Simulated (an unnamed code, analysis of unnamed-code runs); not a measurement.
# Cr on the Ga site in GaP: charge-transition level against experiment, part 2 of 2

Aim: the charge-transition level of the Cr on the Ga site in GaP, to be set beside the measurement. Set-up: PBE, 64-site cell, PBE lattice, 420 eV, k: the single point 1/4 1/4 1/4 then 2x2x2 shifted 0.5 0.5 0.5, symmetric start. The model is a cell of 64 host atoms with 1 Ga taken out and 1 Cr put in. The level is the Fermi energy at which two charge states have equal formation energy, after a correction for the images of the charge. Another start tests whether the structure found is the lowest.

unnamed code; PBE, 64-site cell, PBE lattice, 420 eV, k: the single point 1/4 1/4 1/4 then 2x2x2 shifted 0.5 0.5 0.5, symmetric start.

So far: Starting point; Relaxation, charge +1.

### 3. Relaxation, charge −1

Level of this step: plane-wave PAW DFT, PBE; relaxation of all atoms of a defect supercell (unnamed code).

Contents of relax2/input.yaml:

```yaml
relax:
  f_tol: 0.02
  max_steps: 80
  escape_saddle: false
crystal:
  lattice:
    - [11.01025696, 0.0, 0.0]
    - [0.0, 0.0, -11.01025696]
    - [0.0, 11.01025696, 0.0]
  atoms:
    - { symbol: Ga, position: [0.0, 0.0, 0.0] }
    - { symbol: Ga, position: [0.0, 0.25, 0.25] }
[... 9 atom lines left out ...]
    - { symbol: Ga, position: [0.25, 0.25, 0.5] }
[... 3 atom lines left out ...]
    - { symbol: P, position: [0.375, 0.375, 0.625] }
[... 2 atom lines left out ...]
    - { symbol: Ga, position: [0.25, 0.5, 0.25] }
[... 3 atom lines left out ...]
    - { symbol: P, position: [0.375, 0.625, 0.375] }
[... 4 atom lines left out ...]
    - { symbol: Ga, position: [0.25, 0.75, 0.5] }
[... 5 atom lines left out ...]
    - { symbol: Ga, position: [0.5, 0.25, 0.25] }
[... 3 atom lines left out ...]
    - { symbol: P, position: [0.625, 0.375, 0.375] }
[... 11 atom lines left out ...]
    - { symbol: Ga, position: [0.5, 0.75, 0.25] }
[... 6 atom lines left out ...]
    - { symbol: Cr, position: [0.5, 0.5, 0.5], spin: 4.0 }
    - { symbol: Ga, position: [0.5, 0.75, 0.75] }
[... 1 atom line left out ...]
    - { symbol: Ga, position: [0.75, 0.75, 0.5] }
    - { symbol: P, position: [0.625, 0.625, 0.625] }
[... 2 atom lines left out ...]
    - { symbol: P, position: [0.875, 0.875, 0.625] }
  host:
    repeats: [2, 2, 2]
    atoms:
      - { symbol: Ga, position: [0.0, 0.0, 0.0] }
      - { symbol: Ga, position: [0.0, 0.5, 0.5] }
      # ... 6 more atoms of the perfect host
total_charge: -1
basis:
  ecutwfc: 420
  xc_grid: 2
hamiltonian:
  xc: pbe
kpoints:
  mp_grid: { grid: [1, 1, 1], shift: [0.25, 0.25, 0.25] }
magnetization:
  spin_polarized: true
  initial_magnetization: 4
  spin_locking: { lock_magnetization: hard }
scf:
  occupations: { method: fermi_dirac, width: 0.01 }
  max_iter: 120
output:
  forces: true
  charged_corrections:
    epsilon: 10.62
    static_epsilon: 12.85
    defect_position: [0.5, 0.5, 0.5]
checkpoint:
  write: "../relax2.run"
  compress: false
  write_wavefunctions: true
  write_every: 100000
```

The run is started by

```bash
$ dft run input.yaml --threads 4 --pin off --max-ram 7536MiB --backend cpu --events-out ev --progress --plain --runs-dir out
```

Numbers of over 12 decimals in the logs are rounded to 6 here.

The log of the run:

```text
[...]
Crystal: 64 atoms, lattice volume = 1334.727 Å³
Basis set: ecut = 420 eV, 26001 PW (Γ), exchange–correlation on 150×150×150 points (8 copies of the dense FFT grid, shifted against one another)
Bands: 355, of which v1, the nominal top of the filled ones, is band 289 counted from 1 (288 counted from 0)
Symmetry: 6 space group operations
k-points: 1
[...]
Starting moments: Σ|m| = 4 μB on 1 of 64 sites
[...]
SCF iter   1: F=—  HF=-144860.501986 eV  |F-HF|=—  |Δ(HF+E_count)|=         —  Δρ=2.58e-2 (↑2.58e-2 ↓2.30e-2)  dr2=3.84e1  dr2_m=2.68e-1  M=4.000 μB ∫|m|=4.251 μB  β_m=0.30  ethr=3.10e-3  ⟨swp⟩=8.0  Hψ=2896  notcnv=0
[...]
spin=Collinear: Kerker preconditioning applied to the charge; magnetization (m = ρ↑ − ρ↓) channel mixes plain (no charge-response kernel on spin).
[...]
F+E_penalty+E_count = -144851.43302430 eV   max|allowed force component| = 5.867e-3 eV/Å
  atoms:
    - { symbol: Ga, position: [4.707745467526387e-5, 4.7077454675263826e-5, 4.7077454675263866e-5] }
    - { symbol: Ga, position: [0.000388, 0.250469, 0.250469] }
[...]
- { symbol: P, position: [0.375602, 0.375602, 0.622707] }
[...]
- { symbol: P, position: [0.375602, 0.622707, 0.375602] }
[...]
- { symbol: Ga, position: [0.251281, 0.498382, 0.748808] }
    - { symbol: Ga, position: [0.251281, 0.748808, 0.498382] }
[...]
- { symbol: P, position: [0.622707, 0.375602, 0.375602] }
[...]
- { symbol: Ga, position: [0.498382, 0.251281, 0.748808] }
    [... 1 atom left out ...]
    - { symbol: Ga, position: [0.748808, 0.251281, 0.498382] }
    [... 5 atoms left out ...]
    - { symbol: Ga, position: [0.498382, 0.748808, 0.251281] }
    [... 6 atoms left out ...]
    - { symbol: Cr, position: [0.500501, 0.500501, 0.500501] }
    [... 3 atoms left out ...]
    - { symbol: P, position: [0.624907, 0.624907, 0.624907] }
    [... 3 atoms left out ...]
[key lines of the parts left out:]
SCF converged after 9 iterations
Magnetization: 4.0000 μB (291.0000 up, 287.0000 down)
Free energy (F): -144851.433024 eV
Fermi energy:    7.675256 (↑ 7.675256, ↓ 7.448908) eV
```

Elapsed: 4.5 min, on 4 threads of Arm Neoverse V1, shared host; peak memory 4.8 GiB.

Step by step:

```tsv
step	energy less that of the first step (eV)	largest force component (eV/Å)
1	0.0000	0.2708
2	-0.0504	0.0561
3	-0.0526	0.0059
```

The run keeps the 6 symmetry operations that it works with, so distortions that break them were not tested.

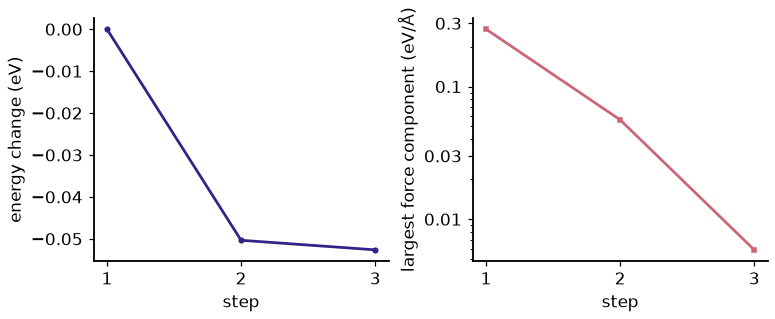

Energy and largest force along the relaxation.

The atoms that moved most (Å):

```tsv
atom	dx	dy	dz	length
Ga60	-0.008	0.028	0.008	0.030
Ga59	-0.008	-0.008	-0.028	0.030
Ga58	0.028	-0.008	0.008	0.030
P38	-0.025	0.007	-0.007	0.027
P16	0.007	-0.025	-0.007	0.027
P23	0.007	0.007	0.025	0.027
Ga50	-0.018	0.014	0.013	0.026
Ga51	-0.013	0.014	0.018	0.026
```

Neighbours of Cr57 at the end:

```tsv
atom	distance (Å)
P23	2.365
P38	2.365
P16	2.365
P61	2.372
Ga27	3.874
Ga51	3.874
Ga50	3.874
Ga28	3.874
Ga42	3.874
Ga44	3.874
Ga59	3.874
Ga60	3.874
Ga58	3.874
Ga19	3.892
Ga34	3.892
Ga12	3.892
```

Numbers from this step:

```yaml
free_energy: -144851.4330 eV
smearing_term_ts: 0.01386 eV
total_moment: 4 μB
integral_of_the_absolute_spin_density: 4.360 μB
spin_contamination: 0.1291
```

The relaxation ends 0.8 meV an atom lower, with a largest force component of 0.0059 eV/Å.

### 4. Single point, charge +1

The relaxed structure is kept, and the final numbers are taken at the final level and k-points.

This step: plane-wave PAW DFT, PBE; single point of a defect supercell.

Contents of point0/input.yaml:

```yaml
crystal:
  lattice:
    - [11.01025696, 0.0, 0.0]
    - [0.0, 0.0, -11.01025696]
    - [0.0, 11.01025696, 0.0]
  atoms:
    - { symbol: Ga, position: [0.000165233, 0.000165233, 0.000165233] }
    - { symbol: Ga, position: [0.000506903, 0.250068601, 0.250068601] }
[... 9 atom lines left out ...]
    - { symbol: Ga, position: [0.249872371, 0.249872371, 0.499038408] }
[... 3 atom lines left out ...]
    - { symbol: P, position: [0.378506604, 0.378506604, 0.623142017] }
[... 2 atom lines left out ...]
    - { symbol: Ga, position: [0.249872371, 0.499038408, 0.249872371] }
[... 3 atom lines left out ...]
    - { symbol: P, position: [0.378506604, 0.623142017, 0.378506604] }
[... 4 atom lines left out ...]
    - { symbol: Ga, position: [0.249725037, 0.750841657, 0.502663211] }
[... 5 atom lines left out ...]
    - { symbol: Ga, position: [0.499038408, 0.249872371, 0.249872371] }
[... 3 atom lines left out ...]
    - { symbol: P, position: [0.623142017, 0.378506604, 0.378506604] }
[... 18 atom lines left out ...]
    - { symbol: Cr, position: [0.497163858, 0.497163858, 0.497163858], spin: 2.0 }
    - { symbol: Ga, position: [0.498487546, 0.749227289, 0.749227289] }
    - { symbol: Ga, position: [0.749227289, 0.498487546, 0.749227289] }
    - { symbol: Ga, position: [0.749227289, 0.749227289, 0.498487546] }
    - { symbol: P, position: [0.618258844, 0.618258844, 0.618258844] }
[... 2 atom lines left out ...]
    - { symbol: P, position: [0.873769907, 0.873769907, 0.624964546] }
  host:
    repeats: [2, 2, 2]
    atoms:
      - { symbol: Ga, position: [0.0, 0.0, 0.0] }
      - { symbol: Ga, position: [0.0, 0.5, 0.5] }
      # ... 6 more atoms of the perfect host
total_charge: 1
basis:
  ecutwfc: 420
  xc_grid: 2
hamiltonian:
  xc: pbe
kpoints:
  mp_grid: { grid: [2, 2, 2], shift: [0.5, 0.5, 0.5] }
magnetization:
  spin_polarized: true
  initial_magnetization: 2
  spin_locking: { lock_magnetization: hard }
scf:
  occupations: { method: fermi_dirac, width: 0.01 }
  max_iter: 120
output:
  forces: true
  charged_corrections:
    epsilon: 10.62
    static_epsilon: 12.85
    defect_position: [0.5, 0.5, 0.5]
  eigenvalues: true
checkpoint:
  read: "../relax0.run"
  write: "../point0.run"
  compress: false
  write_wavefunctions: true
  write_every: 100000
```

The log of the run:

```text
[...]
Crystal: 64 atoms, lattice volume = 1334.727 Å³
Basis set: ecut = 420 eV, 26001 PW (Γ), exchange–correlation on 150×150×150 points (8 copies of the dense FFT grid, shifted against one another)
Bands: 353, of which v1, the nominal top of the filled ones, is band 288 counted from 1 (287 counted from 0)
Symmetry: 6 space group operations
[...]
k-points: 2 of 8 (time reversal used)
[...]
Starting moments: Σ|m| = 2 μB on 1 of 64 sites; this step starts from the density that it was given
[...]
iter 1 solved again at ethr=1.06e-5 eV; its pass at ethr=3.10e-3 eV (dr2=6.11e-2 eV) is discarded
[...]
atom  16  P     -0.01590498    -0.10103784     0.01590498
  [... 6 atoms left out ...]
  atom  23  P     -0.01590498    -0.01590498     0.10103784
  [... 10 atoms left out ...]
  atom  34  Ga    -0.03102094     0.02244410    -0.02244410
  [... 3 atoms left out ...]
  atom  38  P     -0.10103784    -0.01590498     0.01590498
  [... 18 atoms left out ...]
  atom  57  Cr     0.07834436     0.07834436    -0.07834436
  atom  58  Ga    -0.03307929    -0.01789785     0.01789785
  atom  59  Ga    -0.01789785    -0.01789785     0.03307929
  atom  60  Ga    -0.01789785    -0.03307929     0.01789785
  atom  61  P      0.07597424     0.07597424    -0.07597424
  [... 3 atoms left out ...]
  max |Σ_I F_I| component: 6.55e-5 eV/Å
--- Charged-cell corrections in eV (Makov–Payne, q = +1.000 e, ε = 10.620 of the electrons, 12.850 with the ions) ---
[...]
E_corr1          = +0.174705  (monopole, q²α_M/2εL)
  F Makov-Payne    = n/a  (the rows are of the electrons' constant alone; dft place-levels tells what screens the charge)
[...]
--- Band table (eV) ---
[...]
[... further k-points left out ...]
[key lines of the parts left out:]
SCF converged after 9 iterations
Magnetization: 2.0000 μB (289.0000 up, 287.0000 down)
Free energy (F): -144866.093482 eV
Fermi energy:    6.761273 (↑ 6.757772, ↓ 7.047967) eV
```

Wall time 2.9 min (4 threads); peak memory 4.9 GiB.

Read from the output:

```yaml
free_energy: -144866.0935 eV
total_moment: 2 μB
integral_of_the_absolute_spin_density: 2.900 μB
spin_contamination: 0.1694
```

The other runs of this kind differ in structure, charge or spin alone:

```tsv
run	outcome	energy less the first (eV)	moment (μB)	time
single point, charge +1	converged	0.0000	2.00	2.9 min
single point, charge 0	converged	7.1461	3.00	3.2 min
```

### 5. Single point, charge −1

This step: plane-wave PAW DFT, PBE; single point of a defect supercell.

Contents of point2/input.yaml:

```yaml
crystal:
  lattice:
    - [11.01025696, 0.0, 0.0]
    - [0.0, 0.0, -11.01025696]
    - [0.0, 11.01025696, 0.0]
  atoms:
    - { symbol: Ga, position: [4.7077e-05, 4.7077e-05, 4.7077e-05] }
    - { symbol: Ga, position: [0.000388348, 0.250469079, 0.250469079] }
[... 13 atom lines left out ...]
    - { symbol: P, position: [0.375602115, 0.375602115, 0.622707072] }
[... 6 atom lines left out ...]
    - { symbol: P, position: [0.375602115, 0.622707072, 0.375602115] }
[... 3 atom lines left out ...]
    - { symbol: Ga, position: [0.251281224, 0.498382495, 0.748808447] }
    - { symbol: Ga, position: [0.251281224, 0.748808447, 0.498382495] }
[... 9 atom lines left out ...]
    - { symbol: P, position: [0.622707072, 0.375602115, 0.375602115] }
[... 3 atom lines left out ...]
    - { symbol: Ga, position: [0.498382495, 0.251281224, 0.748808447] }
[... 1 atom line left out ...]
    - { symbol: Ga, position: [0.748808447, 0.251281224, 0.498382495] }
[... 5 atom lines left out ...]
    - { symbol: Ga, position: [0.498382495, 0.748808447, 0.251281224] }
    - { symbol: Ga, position: [0.748808447, 0.498382495, 0.251281224] }
[... 5 atom lines left out ...]
    - { symbol: Cr, position: [0.500500976, 0.500500976, 0.500500976], spin: 4.0 }
[... 1 atom line left out ...]
    - { symbol: Ga, position: [0.749305146, 0.502516424, 0.749305146] }
[... 1 atom line left out ...]
    - { symbol: P, position: [0.624907143, 0.624907143, 0.624907143] }
[... 2 atom lines left out ...]
    - { symbol: P, position: [0.875343997, 0.875343997, 0.624964078] }
  host:
    repeats: [2, 2, 2]
    atoms:
      - { symbol: Ga, position: [0.0, 0.0, 0.0] }
      - { symbol: Ga, position: [0.0, 0.5, 0.5] }
      # ... 6 more atoms of the perfect host
total_charge: -1
basis:
  ecutwfc: 420
  xc_grid: 2
hamiltonian:
  xc: pbe
kpoints:
  mp_grid: { grid: [2, 2, 2], shift: [0.5, 0.5, 0.5] }
magnetization:
  spin_polarized: true
  initial_magnetization: 4
  spin_locking: { lock_magnetization: hard }
scf:
  occupations: { method: fermi_dirac, width: 0.01 }
  max_iter: 120
output:
  forces: true
  charged_corrections:
    epsilon: 10.62
    static_epsilon: 12.85
    defect_position: [0.5, 0.5, 0.5]
  eigenvalues: true
checkpoint:
  read: "../relax2.run"
  write: "../point2.run"
  compress: false
  write_wavefunctions: true
  write_every: 100000
```

The log of the run:

```text
[...]
Crystal: 64 atoms, lattice volume = 1334.727 Å³
Basis set: ecut = 420 eV, 26001 PW (Γ), exchange–correlation on 150×150×150 points (8 copies of the dense FFT grid, shifted against one another)
Bands: 355, of which v1, the nominal top of the filled ones, is band 289 counted from 1 (288 counted from 0)
Symmetry: 6 space group operations
[...]
k-points: 2 of 8 (time reversal used)
[...]
SCF iter   8: F=-144851.430168 eV  HF=-144851.430168 eV  |F-HF|=7.63e-8  |Δ(HF+E_count)|=   3.91e-7  Δρ=1.46e-6 (↑1.46e-6 ↓1.37e-6)  dr2=9.43e-8  dr2_m=1.82e-9  M=4.000 μB ∫|m|=4.389 μB  ethr=1.73e-11  ⟨swp⟩=4.2  Hψ=6159  notcnv=0
SCF 1 converged in 8 iterations: F = -144851.430168 eV  dr2 = 9.43e-8
[...]
SCF converged after 8 iterations
[...]
Magnetization: 4.0000 μB (291.0000 up, 287.0000 down)
[...]
[... 6 atoms left out ...]
  atom  23  P     -0.00753476    -0.00753476     0.03286044
  [... 3 atoms left out ...]
  atom  27  Ga    -0.01211905    -0.00419566     0.02201094
  [... 10 atoms left out ...]
  atom  38  P     -0.03286044    -0.00753476     0.00753476
  [... 3 atoms left out ...]
  atom  42  Ga    -0.02201094    -0.00419566     0.01211905
  [... 1 atom left out ...]
  atom  44  Ga    -0.00419566    -0.02201094     0.01211905
  [... 5 atoms left out ...]
  atom  50  Ga    -0.02201094    -0.01211905     0.00419566
  atom  51  Ga    -0.00419566    -0.01211905     0.02201094
  [... 5 atoms left out ...]
  atom  57  Cr     0.03642284     0.03642284    -0.03642284
  [... 3 atoms left out ...]
  atom  61  P      0.02033271     0.02033271    -0.02033271
  [... 3 atoms left out ...]
  max |Σ_I F_I| component: 8.70e-5 eV/Å
--- Charged-cell corrections in eV (Makov–Payne, q = -1.000 e, ε = 10.620 of the electrons, 12.850 with the ions) ---
[...]
E_corr1          = +0.174705  (monopole, q²α_M/2εL)
[...]
--- Band table (eV) ---
[...]
[... further k-points left out ...]
[key lines of the parts left out:]
Free energy (F): -144851.430168 eV
Fermi energy:    7.660604 (↑ 7.660604, ↓ 7.443669) eV
```

Run time: 3 min. Hardware: 4 threads; peak memory 4.9 GiB; 12 min of CPU time.

Numbers from this step:

| Item | Value |
| --- | --- |
| free energy | -144851.4302 eV |
| smearing term TS | 0.007721 eV |
| total moment | 4 μB |
| integral of the absolute spin density | 4.378 μB |
| spin contamination | 0.1320 |

### 6. Charge-transition levels

A charged cell feels its images and has its own zero of potential; this step corrects both and places the level between the host's band edges.

This step: place-levels on PBE runs: charge-transition levels with image-charge correction and potential alignment at the atomic sites.

Contents of levels.yaml:

```yaml
host:
  run: host.point.run
  levels_from: { run: edges.run }
states: [point0.run, point1.run, point2.run]
geometry_from:
  point0.run: relax0.run
  point1.run: relax1.run
  point2.run: relax2.run
  host.point.run: host.relax.run
```

The run is started by

```bash
$ dft place-levels levels.yaml -- --threads 4 --pin off --max-ram 7536MiB
```

The log of the run:

```text
(+1/0) 0.316 eV above the valence edge, 1.266 eV under the conduction edge
(0/-1) 0.923 eV above the valence edge, 0.659 eV under the conduction edge
  edges by pbe of host.levels_from (edges.run), its mesh sampled to repeats of 27.25 Å (the valence edge +0.221 eV and the conduction edge -0.126 eV from those of the host's own run), gap 1.582 eV; the host is sampled to repeats of 31.14 Å
  the defect's cells are sampled to repeats of 31.14 Å, like sampling
  charge +1: -144865.9790 eV with its correction of +0.114 eV, at epsilon 12.85, aligned at sites: -0.0300 eV, mean over 35 atomic sites at or beyond 5.51 Å from the defect at [0.5000, 0.5000, 0.5000], with +0.000000 for the charge's moments and without [...]
  charge 0: +0.000 eV for its dipole among its images, +0.000 omitted
  charge -1: -144851.3089 eV with its correction of +0.121 eV, at epsilon 12.85, aligned at sites: +0.0231 eV, mean over 35 atomic sites at or beyond 5.51 Å from the defect at [0.5000, 0.5000, 0.5000], with +0.000000 for the charge's moments and without [...]
  states[2] (point2.run): levels filled in part (TS 0.008 eV): its energy is of no whole electron's
  of states[0] (point0.run): how wide its charge is, is not read beside other atoms or cores, and a band state would take no correction. [...]
[...]
```

Elapsed: 0.28 s, on 4 threads.

Read from the output:

```
gap : 1.582 eV
```

### 7. Outcome

```yaml
static_dielectric_constant_used: 12.8
band_gap_of_the_host: 1.58 eV
plus_1_over_0_level_above_the_valence_band_top: 0.32 eV
0_minus_1_level_above_the_valence_band_top: 0.92 eV
time_of_the_whole_chain: 26 min on 4 threads
```

What this shows: (0/-1) level above the valence-band top: computed 0.92 eV, measured 1.125 eV; 0.20 eV below the measurement. (+1/0) level above the valence-band top: computed 0.32 eV, measured 0.5 eV; 0.18 eV below the measurement. The level is counted in a gap of 1.58 eV, and the correction is screened by a dielectric constant of 12.8 from a linear-response run on the host (PBE). Levels hang on the band edges, which semilocal functionals place too close together. The total moment is locked at the high-spin value, which doesn't force the spin onto the d shell; spin-orbit coupling, which lowers the gap of these hosts' heavier members, is left out. Limits: the total moment of each charge state is locked at an assumed value.

[Logs are printed without paths, hosts, clocks, repeated set-up lines and the standing remarks that a program may print on its own settings, such as how far it seeks lower states.]

[Hosts, paths, dates, database ids (printed as entryN), source tags and the programs' standing remarks are cut or masked in the printed files.]

[For some hosts the program warned that the k-mesh of the response run may be too coarse for force constants and the static dielectric constant; such warnings are not shown here.]
